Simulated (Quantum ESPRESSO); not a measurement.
# Angle-resolved view of monolayer GeS, part 2 of 7

Wanted: the bands by layer, the work function or ionisation potential, and valence spectra of monolayer GeS.

Quantum ESPRESSO 7.5; DFT, PBEsol, plane waves, ultrasoft GBRV pseudopotentials, scalar-relativistic (the session's first sound run).

So far: The structure; Projected DOS and spectra.

**3. Relaxation**

System of this step: GeS. The cell holds 4 atoms: 2 Ge and 2 S. Its edges and angles: a = 3.646 Å, b = 4.299 Å, c = 17.681 Å, α = 90.0°, β = 90.0°, γ = 90.0°. It derives from GeS. How the cell was made: sheets cut from a layered crystal; 1 sheet. Regions: L1, 2 atoms (1 S and 1 Ge); L2, 2 atoms (1 Ge and 1 S). Vacuum lies along c.

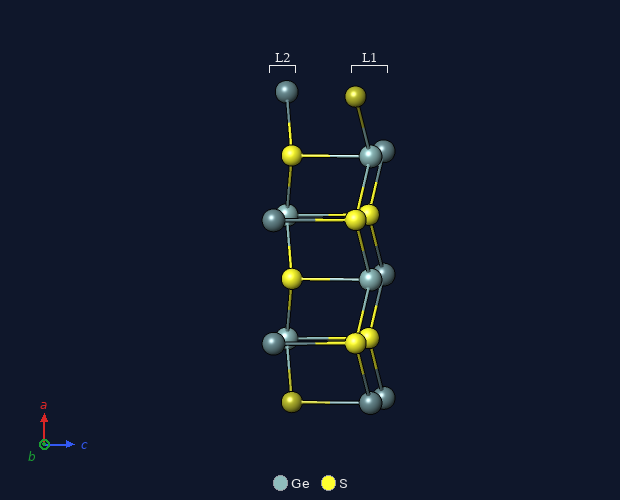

The cell of this step (germanium teal, sulfur yellow). 2×1×1 cells are drawn. Some periodic images of atoms are drawn too.

Levels and vacuum steps follow bond lengths, so the atoms are relaxed first. A dispersion term is on.

relax.in reads:

```
&control
  calculation = 'relax'
  prefix = 'pes'
  outdir = './tmp'
  pseudo_dir = './pp'
  tprnfor = .true.
  nstep = 45
  forc_conv_thr = 0.00117
/
&system
  ibrav = 0
  nat = 4
  ntyp = 2
  ecutwfc = 40.0
  ecutrho = 200.0
  occupations = 'smearing'
  nbnd = 28
  smearing = 'fd'
  degauss = 0.00147
  vdw_corr = 'dft-d3'
  dftd3_version = 4
/
&electrons
  conv_thr = 2.4e-08
  mixing_beta = 0.3
  electron_maxstep = 120
  mixing_mode = 'local-TF'
/
&ions
/
ATOMIC_SPECIES
Ge 72.6300 ge_pbesol_v1.4.uspp.F.UPF
S 32.0600 s_pbesol_v1.4.uspp.F.UPF
CELL_PARAMETERS angstrom
 3.646000000 0.000000000 0.000000000
 0.000000000 4.299000000 0.000000000
 0.000000000 0.000000000 17.681039800
ATOMIC_POSITIONS crystal
Ge 0.750000000 0.627700000 0.575816802
S 0.250000000 0.997700000 0.558981797
S 0.750000000 0.497700000 0.441018203
Ge 0.250000000 0.127700000 0.424183198
K_POINTS automatic
6 6 1 0 0 0
```

The run is started by

```bash
$ OMP_NUM_THREADS=1 mpirun -n 4 pw.x -nk 4 -in relax.in > relax.out
```

The program printed:

```text
[banner, memory and clock lines left out]
Program PWSCF v.7.5 starts

          URL

     Message from routine setup:
     using ibrav=0 with symmetry is DISCOURAGED, use correct ibrav instead

     G-vector sticks info

     bravais-lattice index     =            0
     lattice parameter (alat)  =       6.8899  a.u.
     unit-cell volume          =    1870.2020 (a.u.)^3
     number of atoms/cell      =            4
     number of atomic types    =            2
     number of electrons       =        40.00
     number of Kohn-Sham states=           28
     kinetic-energy cutoff     =      40.0000  Ry
     charge density cutoff     =     200.0000  Ry
     scf convergence threshold =      2.4E-08
     mixing beta               =       0.3000
     number of iterations used =            8  local-TF  mixing
     energy convergence thresh.=      1.0E-04
     force convergence thresh. =      1.2E-03
     Exchange-correlation= SLA  PW   PSX  PSC
                           (   1   4  10   8   0   0   0)
     nstep                     =           45

     celldm(1)=   6.889941  celldm(2)=   0.000000  celldm(3)=   0.000000
     celldm(4)=   0.000000  celldm(5)=   0.000000  celldm(6)=   0.000000

     crystal axes: (cart. coord. in units of alat)
               a(1) = (   1.000000   0.000000   0.000000 )
               a(2) = (   0.000000   1.179100   0.000000 )
               a(3) = (   0.000000   0.000000   4.849435 )

     reciprocal axes: (cart. coord. in units 2 pi/alat)
               b(1) = (  1.000000  0.000000  0.000000 )
               b(2) = (  0.000000  0.848104  0.000000 )
               b(3) = (  0.000000  0.000000  0.206210 )

     PseudoPot. # 1 for Ge read from file:
     ./pp/ge_pbesol_v1.4.uspp.F.UPF
     Pseudo is Ultrasoft + core correction, Zval = 14.0
     Generated by new atomic code, or converted to UPF format
     Using radial grid of  873 points,  6 beta functions with:
                l(1) =   0
                l(2) =   0
                l(3) =   1
                l(4) =   1
                l(5) =   2
                l(6) =   2
     Q(r) pseudized with  8 coefficients,  rinner =    1.400   1.400   1.400
                                                       1.400   1.400

     PseudoPot. # 2 for S  read from file:
     ./pp/s_pbesol_v1.4.uspp.F.UPF
     Pseudo is Ultrasoft + core correction, Zval =  6.0
     Generated by new atomic code, or converted to UPF format
     Using radial grid of  907 points,  6 beta functions with:
                l(1) =   0
                l(2) =   0
                l(3) =   1
                l(4) =   1
                l(5) =   2
                l(6) =   2
     Q(r) pseudized with  8 coefficients,  rinner =    1.300   1.300   1.300
                                                       1.300   1.300

     atomic species   valence    mass     pseudopotential
     Ge               14.00    72.63000     Ge( 1.00)
     S                 6.00    32.06000     S ( 1.00)

      4 Sym. Ops. (no inversion) found ( 3 have fractional translation)

   Cartesian axes

     site n.     atom                  positions (alat units)
         1        Ge     tau(   1) = (   0.7500000   0.7401213   2.7923861  )
         2        S      tau(   2) = (   0.2500000   1.1763885   2.7107459  )
         3        S      tau(   3) = (   0.7500000   0.5868383   2.1386891  )
         4        Ge     tau(   4) = (   0.2500000   0.1505711   2.0570488  )

     DFT-D3 Dispersion Correction (3-body terms):
       Reference C6 values for interpolation:

         atom   Coordination number   C6
         S          0.000           268.01
         S          0.995           261.99
         S          1.990           251.62
         Ge         0.000           727.09
         Ge         0.943           633.70
         Ge         1.945           573.31
         Ge         2.919           459.90
         Ge         3.897           360.58

       Values used:

         atom   Coordination number  R0_AB[au]  C6      C8
         Ge         3.118            3.649    450.42  41484.93
         S          3.109            3.128    251.62  12327.26
         S          3.109            3.128    251.62  12327.26
         Ge         3.118            3.649    450.42  41484.93

         Molecular C6 ( Ry / a.u.^6 ) =      5483.01

     number of k points=    16  Fermi-Dirac smearing, width (Ry)=  0.0015
                       cart. coord. in units 2pi/alat
        k(    1) = (   0.0000000   0.0000000   0.0000000), wk =   0.0555556
        k(    2) = (   0.0000000   0.1413507   0.0000000), wk =   0.1111111
        k(    3) = (   0.0000000   0.2827014   0.0000000), wk =   0.1111111
        k(    4) = (   0.0000000  -0.4240521   0.0000000), wk =   0.0555556
        k(    5) = (   0.1666667   0.0000000   0.0000000), wk =   0.1111111
        k(    6) = (   0.1666667   0.1413507   0.0000000), wk =   0.2222222
        k(    7) = (   0.1666667   0.2827014   0.0000000), wk =   0.2222222
        k(    8) = (   0.1666667  -0.4240521   0.0000000), wk =   0.1111111
        k(    9) = (   0.3333333   0.0000000   0.0000000), wk =   0.1111111
        k(   10) = (   0.3333333   0.1413507   0.0000000), wk =   0.2222222
        k(   11) = (   0.3333333   0.2827014   0.0000000), wk =   0.2222222
        k(   12) = (   0.3333333  -0.4240521   0.0000000), wk =   0.1111111
        k(   13) = (  -0.5000000   0.0000000   0.0000000), wk =   0.0555556
        k(   14) = (  -0.5000000   0.1413507   0.0000000), wk =   0.1111111
        k(   15) = (  -0.5000000   0.2827014   0.0000000), wk =   0.1111111
        k(   16) = (  -0.5000000  -0.4240521   0.0000000), wk =   0.0555556

     Dense  grid:    89241 G-vectors     FFT dimensions: (  32,  40, 160)

     Smooth grid:    63929 G-vectors     FFT dimensions: (  30,  36, 135)

     Initial potential from superposition of free atoms

     starting charge      39.9983, renormalised to      40.0000

     negative rho (up, down):  2.335E-04 0.000E+00
     Starting wfcs are   26 randomized atomic wfcs +    2 random wfcs

     per-process dynamical memory:    80.2 Mb

     Self-consistent Calculation

     iteration #  1     ecut=    40.00 Ry     beta= 0.30
     Davidson diagonalization with overlap
     ethr =  1.00E-02,  avg # of iterations =  5.8

     Threshold (ethr) on eigenvalues was too large:
     Diagonalizing with lowered threshold

     Davidson diagonalization with overlap
     ethr =  3.14E-04,  avg # of iterations =  3.2

     negative rho (up, down):  7.181E-07 0.000E+00

     total energy              =    -474.52767709 Ry
     estimated scf accuracy    <       0.12450109 Ry

[...]
S                0.2500000000        1.0025753732        0.5590346945
S                0.7500000000        0.5025753732        0.4409653055
Ge               0.2500000000        0.1228246268        0.4274898196

     XML data file
     NEW-OLD atomic charge density approx. for the potential

[...]
per-process dynamical memory:    84.2 Mb

     Self-consistent Calculation

[...]
Threshold (ethr) on eigenvalues was too large:
     Diagonalizing with lowered threshold

[...]
End of self-consistent calculation

[...]
k = 0.0000-0.4241 0.0000 (  7988 PWs)   bands (ev):

[...]
k = 0.1667-0.4241 0.0000 (  8000 PWs)   bands (ev):

[...]
k = 0.3333-0.4241 0.0000 (  7998 PWs)   bands (ev):

[...]
k =-0.5000 0.0000 0.0000 (  7974 PWs)   bands (ev):

[...]
k =-0.5000 0.1414 0.0000 (  8012 PWs)   bands (ev):

[...]
k =-0.5000 0.2827 0.0000 (  8014 PWs)   bands (ev):

[...]
k =-0.5000-0.4241 0.0000 (  8028 PWs)   bands (ev):

[...]
the Fermi energy is    -0.7562 ev

!    total energy              =    -474.51341640 Ry
[...]
smearing contrib. (-TS)   =      -0.00000000 Ry
     internal energy E=F+TS    =    -474.51341640 Ry

     The total energy is F=E-TS. E is the sum of the following terms:
     one-electron contribution =   -1391.41391398 Ry
     hartree contribution      =     714.82659821 Ry
     xc contribution           =    -131.77928653 Ry
     ewald contribution        =     333.90137384 Ry
     DFT-D3 Dispersion         =      -0.04818795 Ry

     convergence has been achieved in   9 iterations

[...]
Forces acting on atoms (cartesian axes, Ry/au):

     atom    1 type  1   force =    -0.00000000    0.00002062   -0.00118336
     atom    2 type  2   force =     0.00000000   -0.00002062    0.00250596
     atom    3 type  2   force =    -0.00000000   -0.00002062   -0.00250596
     atom    4 type  1   force =     0.00000000    0.00002062    0.00118336

     Total force =     0.003919     Total SCF correction =     0.000009
     Energy error            =      1.1E-04 Ry
     Gradient error          =      2.5E-03 Ry/Bohr

     number of scf cycles    =  10
     number of bfgs steps    =   9

     energy             old  =    -474.5133100188 Ry
     energy             new  =    -474.5134163985 Ry

     CASE: energy            _new < energy            _old

     new trust radius        =       0.0222721391 bohr
     new conv_thr            =       0.0000000003 Ry

ATOMIC_POSITIONS (crystal)
Ge               0.7500000000        0.6221021317        0.5720092135
S                0.2500000000        1.0032978683        0.5596777151
S                0.7500000000        0.5032978683        0.4403222849
Ge               0.2500000000        0.1221021317        0.4279907865

     XML data file
     NEW-OLD atomic charge density approx. for the potential

[...]
per-process dynamical memory:    84.2 Mb

     Self-consistent Calculation

[...]
Threshold (ethr) on eigenvalues was too large:
     Diagonalizing with lowered threshold

[...]
total energy              =    -474.51354423 Ry
     estimated scf accuracy    <       0.00002698 Ry

     iteration #  2     ecut=    40.00 Ry     beta= 0.30
     Davidson diagonalization with overlap
     ethr =  6.75E-08,  avg # of iterations =  1.0

     negative rho (up, down):  1.115E-04 0.000E+00

     total energy              =    -474.51354004 Ry
     estimated scf accuracy    <       0.00001605 Ry

     iteration #  3     ecut=    40.00 Ry     beta= 0.30
     Davidson diagonalization with overlap
     ethr =  4.01E-08,  avg # of iterations =  1.9

     negative rho (up, down):  9.543E-05 0.000E+00

     total energy              =    -474.51354124 Ry
     estimated scf accuracy    <       0.00000026 Ry

     iteration #  4     ecut=    40.00 Ry     beta= 0.30
     Davidson diagonalization with overlap
     ethr =  6.38E-10,  avg # of iterations =  3.6

     negative rho (up, down):  8.157E-05 0.000E+00

     total energy              =    -474.51354129 Ry
     estimated scf accuracy    <       0.00000012 Ry

     iteration #  5     ecut=    40.00 Ry     beta= 0.30
     Davidson diagonalization with overlap
     ethr =  2.88E-10,  avg # of iterations =  1.2

     negative rho (up, down):  7.585E-05 0.000E+00

     total energy              =    -474.51354130 Ry
     estimated scf accuracy    <       0.00000003 Ry

     iteration #  6     ecut=    40.00 Ry     beta= 0.30
     Davidson diagonalization with overlap
     ethr =  7.01E-11,  avg # of iterations =  2.0

     negative rho (up, down):  7.193E-05 0.000E+00

     total energy              =    -474.51354130 Ry
     estimated scf accuracy    <          4.8E-09 Ry

     iteration #  7     ecut=    40.00 Ry     beta= 0.30
     Davidson diagonalization with overlap
     ethr =  1.21E-11,  avg # of iterations =  2.2

     negative rho (up, down):  6.977E-05 0.000E+00

     total energy              =    -474.51354130 Ry
     estimated scf accuracy    <          1.4E-09 Ry

     iteration #  8     ecut=    40.00 Ry     beta= 0.30
     Davidson diagonalization with overlap
     ethr =  3.57E-12,  avg # of iterations =  2.0

     negative rho (up, down):  6.514E-05 0.000E+00

     total energy              =    -474.51354130 Ry
     estimated scf accuracy    <          8.7E-10 Ry

     iteration #  9     ecut=    40.00 Ry     beta= 0.30
     Davidson diagonalization with overlap
     ethr =  2.18E-12,  avg # of iterations =  2.0

     negative rho (up, down):  6.357E-05 0.000E+00

     End of self-consistent calculation

[...]
k = 0.0000 0.1414 0.0000 (  7957 PWs)   bands (ev):

[...]
k = 0.0000 0.2827 0.0000 (  7952 PWs)   bands (ev):

[...]
k = 0.0000-0.4241 0.0000 (  7988 PWs)   bands (ev):

[...]
k = 0.1667 0.0000 0.0000 (  7984 PWs)   bands (ev):

[...]
k = 0.1667 0.1414 0.0000 (  7980 PWs)   bands (ev):

[...]
3.4685   3.5988   4.2205   4.2701

          k = 0.1667 0.2827 0.0000 (  7981 PWs)   bands (ev):

[...]
3.4590   3.6776   4.4054   4.7807

          k = 0.1667-0.4241 0.0000 (  8000 PWs)   bands (ev):

[...]
3.2979   3.2979   5.2215   5.2215

          k = 0.3333 0.0000 0.0000 (  8014 PWs)   bands (ev):

[...]
2.6682   3.6573   4.4997   4.9177

          k = 0.3333 0.1414 0.0000 (  8001 PWs)   bands (ev):

[...]
3.6120   3.9155   4.6730   4.8429

          k = 0.3333 0.2827 0.0000 (  8002 PWs)   bands (ev):

[...]
-25.4541 -25.4524 -14.3923 -13.7107  -9.3282  -8.5026  -6.3110  -5.2770
    -4.6632  -3.6869  -3.0117  -2.1185   1.1674   2.1867   2.7118   3.1353
     3.7932   4.4308   5.2176   5.2691

          k = 0.3333-0.4241 0.0000 (  7998 PWs)   bands (ev):

   -25.5228 -25.5228 -25.5076 -25.5076 -25.4812 -25.4812 -25.4708 -25.4708
   -25.4532 -25.4532 -14.0084 -14.0084  -8.9402  -8.9402  -6.0581  -6.0581
    -4.3034  -4.3034  -2.6805  -2.6805   2.1878   2.1878   3.0913   3.0913
     4.6844   4.6844   5.2605   5.2605

          k =-0.5000 0.0000 0.0000 (  7974 PWs)   bands (ev):

   -25.5227 -25.5227 -25.5048 -25.5048 -25.4825 -25.4825 -25.4724 -25.4724
   -25.4522 -25.4522 -14.0164 -14.0164  -9.3715  -9.3715  -4.6236  -4.6236
    -3.6454  -3.6454  -2.3978  -2.3978   0.4780   0.4780   1.2857   1.2857
     2.5170   2.5170   5.5522   5.5522

          k =-0.5000 0.1414 0.0000 (  8012 PWs)   bands (ev):

   -25.5233 -25.5233 -25.5048 -25.5048 -25.4822 -25.4822 -
```

Run time: 3.3 min. Hardware: 4 MPI ranks of Intel Xeon Platinum 8375C at 2.90GHz (Ice Lake), shared host.

Relaxation path:

```csv
step,energy less that of the first step (eV),largest force (eV/Å)
1,0.0000,0.3734
2,-0.0075,0.3239
3,-0.0140,0.2624
4,-0.0207,0.1677
5,-0.0242,0.1132
6,-0.0247,0.1028
7,-0.0252,0.0954
8,-0.0260,0.0877
9,-0.0271,0.0779
10,-0.0286,0.0644
11,-0.0303,0.0452
12,-0.0317,0.0277
13,-0.0319,0.0237
```

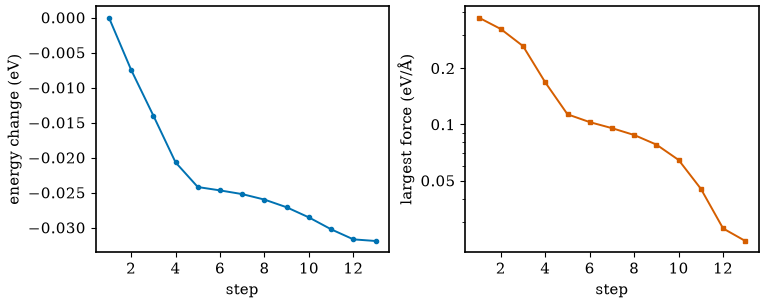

Energy and largest force along the relaxation.

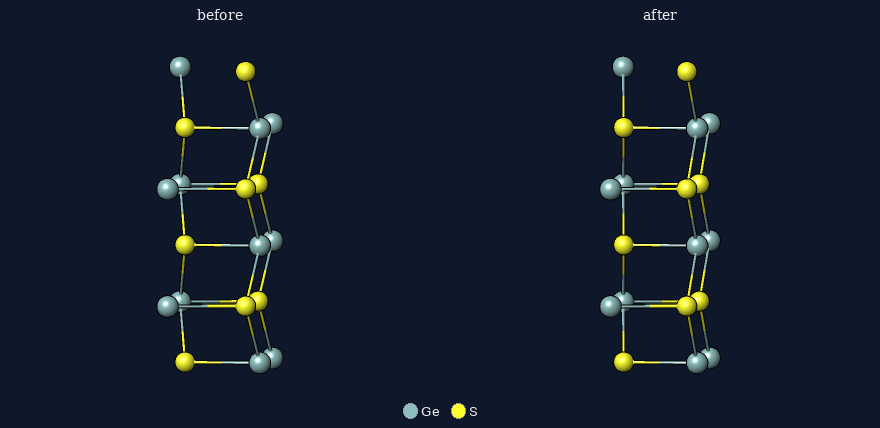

The structure before and after the relaxation, drawn at the same scale.

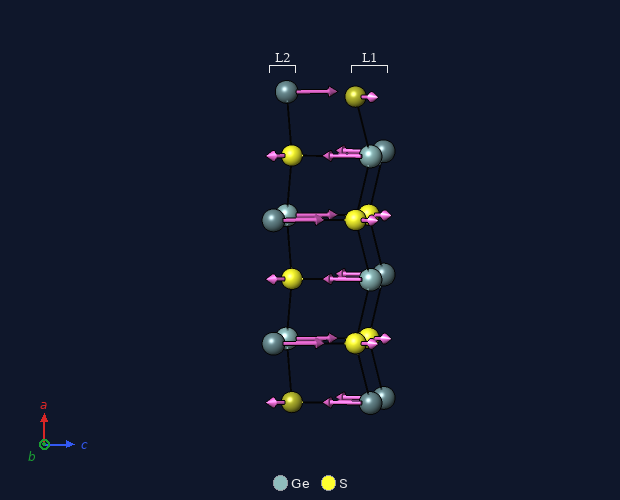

Displacements in the relaxation, exaggerated; the longest in the cell stands for 0.09 Å. 2×1×1 cells are drawn. Some periodic images of atoms are drawn too.

The atoms that moved most (Å):

```csv
atom,dx,dy,dz,length
Ge1,0.000,-0.030,-0.088,0.093
Ge4,0.000,-0.030,0.088,0.093
S2,0.000,0.030,0.039,0.049
S3,0.000,0.030,-0.039,0.049
```

The relaxed structure:

```xyz
4
Lattice="3.6460 0.0000 0.0000 0.0000 4.2990 0.0000 0.0000 0.0000 17.6810" Properties=species:S:1:pos:R:3
Ge    2.7345    2.6682   10.0926
S     0.9115    4.3194    9.9220
S     2.7345    2.1699    7.7590
Ge    0.9115    0.5187    7.5885
```

A gap read on the k-mesh alone can miss the band edges.

Numbers from this step:

```
free energy       : -6456.0873 eV
Fermi energy      : -0.9328 eV
gap on the k-mesh : 1.601 eV
```

The relaxation ends 8.0 meV an atom lower, with a largest force of 0.024 eV/Å.

[end of part 2 of 7]

[Logs are printed without paths, hosts, clocks, repeated set-up lines and the standing remarks that a program may print on its own settings, such as how far it seeks lower states.]

[Hosts, paths, dates, database ids (printed as entryN), source tags and the programs' standing remarks are cut or masked in the printed files.]

[Maps of the electrostatic potential energy from the unnamed code leave out the sawtooth potential of an applied field or a dipole correction, so their vacuum need not be flat; work functions include it.]
